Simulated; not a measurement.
# O_i (6-fold void) in LiLaO2 (P2_1/c), charge −2, part 2 of 2

How does the lattice of LiLaO2 (P2_1/c) respond to O_i (6-fold void) at charge −2, and which states lie at the filling edge? The model is a cell of 64 host atoms with 1 O put in.

Plane-wave PAW DFT, PBEsol; relaxation and single points of a defect supercell at fixed charge in a uniform background.

So far: Starting point; Relaxing the atoms, PBEsol.

## (2) Relaxing the atoms, PBEsol (continued)

Level of this step: plane-wave PAW DFT, PBEsol; relaxation of all atoms of a defect supercell at fixed charge in a uniform background.

The steps of the relaxation:

```
step  energy less that of the first step (eV)  largest force component (eV/Å)
   1                                   0.0000                          5.8744
   2                                  -3.8520                          2.7263
   3                                  -5.0187                          0.9757
   4                                  -5.4778                          0.8502
   5                                  -5.7276                          0.6856
   6                                  -5.8744                          0.3000
   7                                  -5.9522                          0.2239
   8                                  -5.9582                          0.2103
   9                                  -5.9892                          0.0892
  10                                  -6.0018                          0.1253
  11                                  -6.0134                          0.0722
  12                                  -6.0188                          0.0339
  13                                  -6.0207                          0.0280
  14                                  -6.0200                          0.0440
  15                                  -6.0219                          0.0721
  16                                  -6.0238                          0.0093
  17                                  -6.0238                          0.0094
  18                                  -6.0239                          0.0089
```

Relaxation step 14 was tried and not accepted.

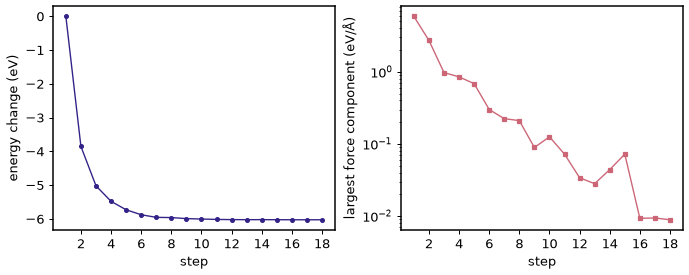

Energy and largest force along the relaxation.

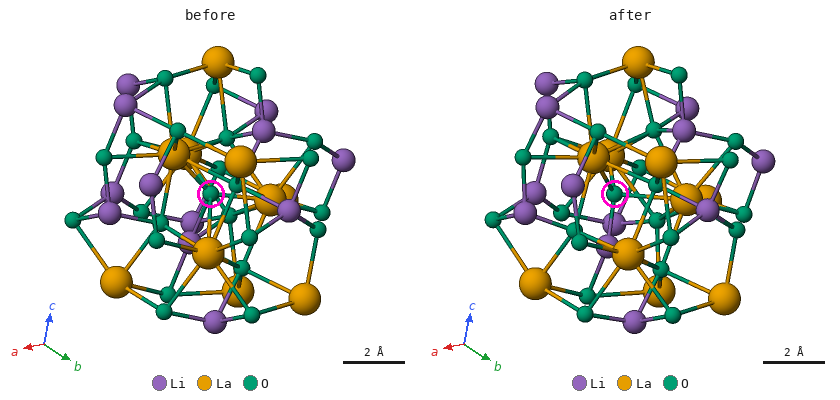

Before and after: the atoms that start within 5 Å of the centre. O65, which moves most, is ringed if it is among them.

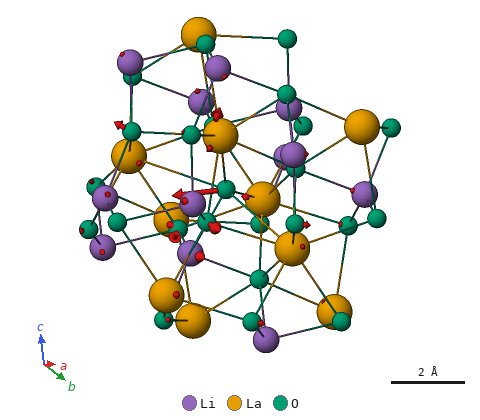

Displacements in the relaxation from the typed sites near the centre, exaggerated, the mean shift taken out; the longest in the cell stands for 0.97 Å.

The atoms that moved most (Å, from the sites as typed, ahead of the random displacement, the mean shift of all atoms taken out):

```
atom      dx      dy      dz  length
 O65  -0.414  -0.258  -0.836   0.968
Li14   0.169  -0.067   0.608   0.635
 O61  -0.313   0.151   0.368   0.506
 O43   0.176  -0.383  -0.125   0.440
 Li4   0.135   0.028   0.373   0.398
 O34   0.330   0.116  -0.080   0.358
 Li5  -0.140   0.108   0.253   0.308
 O49  -0.007   0.050  -0.264   0.269
```

The largest force component ends at 0.0089 eV/Å, within the tolerance of 0.02 eV/Å. The energy fell by 6.02 eV, counted from the randomly displaced start.

Neighbours of O65 at the end:

```
atom  distance (Å)
 Li5         1.759
La31         2.214
La17         2.217
La22         2.419
 O34         2.498
 O61         2.526
 O43         2.532
Li15         2.778
```

## (3) Levels and charges at this geometry

Defect states can disperse in a cell of this size, so the energy is taken again at a 2×2×2 shifted mesh, on the relaxed structure. This run also reports how far each state near the gap is spread.

The sampling is now a 2×2×2 shifted mesh.

Input file qm2.point/input.yaml:

```yaml
crystal:
  checkpoint: "../qm2.relax.run"
  host: checkpoint
total_charge: -2
basis:
  ecutwfc: 420
  xc_grid: 2
hamiltonian:
  xc: pbesol
kpoints:
  mp_grid: { grid: [2, 2, 2], shift: [0.5, 0.5, 0.5] }
scf:
  occupations: { method: fermi_dirac, width: 0.01 }
  max_iter: 80
output:
  forces: true
  eigenvalues: true
  charged_corrections:
    epsilon: [4.5, 4.58, 4.51]
    static_epsilon: [[20.94, 0.0, 1.74], [0.0, 19.87, 0.0], [1.74, 0.0, 23.55]]
    defect_position: [0.165651, 0.562447, 0.500362]
  eigenstates: { localisation: true }
  populations: true
checkpoint:
  read: "../qm2.relax.run"
  write: "../qm2.point.run"
  compress: false
  write_wavefunctions: false
  write_every: 100000
```

Launch:

```sh
$ dft run input.yaml --threads 4 --pin off --max-ram 7536MiB --backend cpu --events-out ev --progress --plain --runs-dir out
```

Numbers of over 12 decimals in the logs are rounded to 6 here.

The program printed:

```text
[...]
crystal.checkpoint: the structure is that of <dir>, a `relax` run, at its step 18: its result, under pbesol at a charge of -2 e; 65 atoms read, 0 with a starting moment; crystal.structure_sha256 for this input is
La: projections on atomic orbitals take those of the free atom [Kr 4d10] 4f0 5s2 5p6 5d1 6s2, of charge +0.00 (hamiltonian.pseudopotentials.projection_atoms); the dataset's partial waves leave at most 1.9e-5 of an orbital's norm unspanned inside its sphere
[...]
Crystal: 65 atoms, lattice volume = 819.245 Å³
Basis set: ecut = 420 eV, 16015 PW (Γ), exchange–correlation on 150×128×150 points (8 copies of the dense FFT grid, shifted against one another)
Bands: 277, of which v1, the nominal top of the filled ones, is band 212 counted from 1 (211 counted from 0)
Symmetry: 1 space group operations
[...]
k-points: 4 of 8 (time reversal used)
[...]
Stability of the state it starts from, as read at its close in the unpolarized treatment: not read negative (Ritz values of 1 − χ₀K, real part plus size of imaginary part, from 1.0 to 1.3, by its mixing steps under no symmetry)
[...]
iter 1 solved again at ethr=1.33e-7 eV; its pass at ethr=3.10e-3 eV (dr2=5.62e-4 eV) is discarded
[...]
SCF iter   6: F=-120414.763968 eV  HF=-120414.763968 eV  |F-HF|=1.50e-9  |Δ(HF+E_count)|=   2.79e-8  Δρ=7.39e-7  dr2=6.07e-9  ethr=2.36e-11  ⟨swp⟩=13.5  Hψ=4110  notcnv=0
SCF 1 converged in 6 iterations: F = -120414.763968 eV  dr2 = 6.07e-9
[...]
SCF converged after 6 iterations
Free energy (F): -120414.763968 eV
[...]
Internal energy: -120414.763968 eV  (E = F + TS)
E sigma→0 (E₀):  -120414.763968 eV
Fermi energy:    10.924823 eV
[...]
--- Forces (eV/Å), atoms counted from 1 ---
  atom   1  Li     0.00103356     0.00106689    -0.00103643
  atom   2  Li    -0.00088232     0.00196558    -0.00418686
  [... 2 atoms left out ...]
  atom   5  Li     0.00026141     0.00093251    -0.00071519
  [... 11 atoms left out ...]
  atom  17  La    -0.00102885     0.00687845    -0.00274233
  [... 4 atoms left out ...]
  atom  22  La    -0.00312022    -0.00379857     0.00224135
  [... 11 atoms left out ...]
  atom  34  O      0.00788328    -0.00404415    -0.00004547
  [... 3 atoms left out ...]
  atom  38  O     -0.00886613    -0.00441815    -0.00106214
  [... 4 atoms left out ...]
  atom  43  O      0.00200383    -0.00217872    -0.00482898
  [... 2 atoms left out ...]
  atom  46  O      0.00331568     0.00281365     0.00336514
  [... 14 atoms left out ...]
  atom  61  O      0.00126056    -0.00803723    -0.00059525
  [... 3 atoms left out ...]
  atom  65  O      0.00191028     0.00300442    -0.00256498
  max |Σ_I F_I| component: 7.49e-6 eV/Å
--- Charged-cell corrections in eV (Makov–Payne, q = -2.000 e, ε = [4.500, 4.580, 4.510] of the electrons, [[20.940, 0.000, 1.740], [0.000, 19.870, 0.000], [1.740, 0.000, 23.550]] with the ions) ---
[...]
F Makov-Payne    = n/a  (the rows are of the electrons' constant alone; dft place-levels tells what screens the charge)
[...]
--- Band table (eV) ---
[...]
[... further k-points left out ...]
--- Löwdin populations: 65 sites ---
  site symbol       q [e]
     0     Li      2.2621
     1     Li      2.2604
  [... 2 atoms left out ...]
     4     Li      2.2623
  [... 11 atoms left out ...]
    16     La     10.2649
  [... 4 atoms left out ...]
    21     La     10.2498
  [... 11 atoms left out ...]
    33      O      6.6921
  [... 3 atoms left out ...]
    37      O      6.6889
  [... 4 atoms left out ...]
    42      O      6.5682
  [... 2 atoms left out ...]
    45      O      6.6853
  [... 14 atoms left out ...]
    60      O      6.6674
  [... 3 atoms left out ...]
    64      O      6.5509
  spilling = 0.004589 (of n_electrons = 424.000000)
```

Elapsed: 64 s, on 4 threads of Arm Neoverse V2, shared host; peak memory 4.2 GiB; 4.2 min of CPU time.

Under PBEsol at a 2×2×2 shifted mesh the largest force component on this structure is 0.01 eV/Å.

From eigenstates.tsv, first k-point; energies on the run's zero. The participation number counts the atoms that a state is spread over, of 65; bands count from 0.

```
spin  band  energy (eV)  occupation  participation  largest share on  share
both   206        8.528        2.00           28.1               O43   0.08
both   207        8.592        2.00           28.5               O34   0.08
both   208        8.633        2.00           32.4               O61   0.07
both   209        8.755        2.00           20.2               O65   0.13
both   210        9.026        2.00            5.6               O65   0.35
both   211        9.229        2.00            5.1               O65   0.37
both   212       12.738        0.00           37.4              La18   0.07
both   213       12.760        0.00           41.1              La21   0.05
both   214       12.813        0.00           36.9              La27   0.06
both   215       12.896        0.00           36.3              La27   0.06
both   216       12.964        0.00           36.5              La20   0.06
```

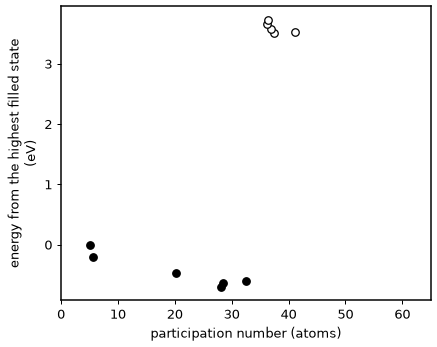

States next to the filling edge at the first k-point: energy against spread. Filled marks are occupied, open marks empty.

Under PBEsol at the first k-point of a 2×2×2 shifted mesh, the highest filled state is spread over 5 of 65 atoms, and the lowest empty one, 3.51 eV above it, is spread over 37 of 65 atoms.

Valence electrons by atom (Löwdin), nearest atoms first, with the excess over far atoms of the same element, which can also hold differences between inequivalent host sites (the log counts sites from 0):

```
atom  distance from the centre (Å)  electrons  excess
 O65                          0.97      6.551  -0.148
La22                          1.92     10.250  -0.057
La17                          1.97     10.265  -0.042
 Li5                          2.01      2.262   0.000
 O46                          2.05      6.685  -0.013
 O34                          2.35      6.692  -0.006
 O61                          2.43      6.667  -0.031
 O38                          2.69      6.689  -0.010
```

## (4) Results

```json
{"charge": "−2", "total moment": "none, the run has no spin polarisation", "energy gained in the first finished relaxation of this state as set up": "6.02 eV, from the start as set up", "largest displacement from the places given at the start": "0.97 Å", "neighbours of O65": "Li 1.76, La 2.21, La 2.22, La 2.42, O 2.50, O 2.53, O 2.53 Å", "highest filled state at the first k-point": "spread over 5 of 65 atoms", "lowest empty state at the first k-point": "3.51 eV above it, spread over 37 of 65 atoms"}
```

In words: At charge −2 the cell relaxes by 6.02 eV from its start (a figure that depends in part on that start) in its first finished relaxation; after the last one (PBEsol) atoms stand up to 0.97 Å from the places given at the start; at the first k-point the highest filled state is spread over 5 of 65 atoms and the lowest empty one lies 3.51 eV above it. The energy fell by 6.024 eV from the randomly displaced start; against the sites as typed, O65 ends farthest off, by 0.97 Å, once the mean shift is taken out. O65 ends 0.97 Å from where it was put, so the defect's name tells the start alone. Keep in mind: PBEsol makes the gap too small and tends to spread out bound carriers; spin–orbit coupling, which can matter with heavy atoms, is left out.

[Logs are printed without paths, hosts, clocks, repeated set-up lines and the standing remarks that a program may print on its own settings, such as how far it seeks lower states.]

[Hosts, paths, dates, database ids (printed as entryN), source tags and the programs' standing remarks are cut or masked in the printed files.]

[A defect's name tells the site on which it was built; relaxed atoms can leave that site.]

[For some hosts the program warned that the k-mesh of the response run may be too coarse for force constants and the static dielectric constant; such warnings are not shown here.]
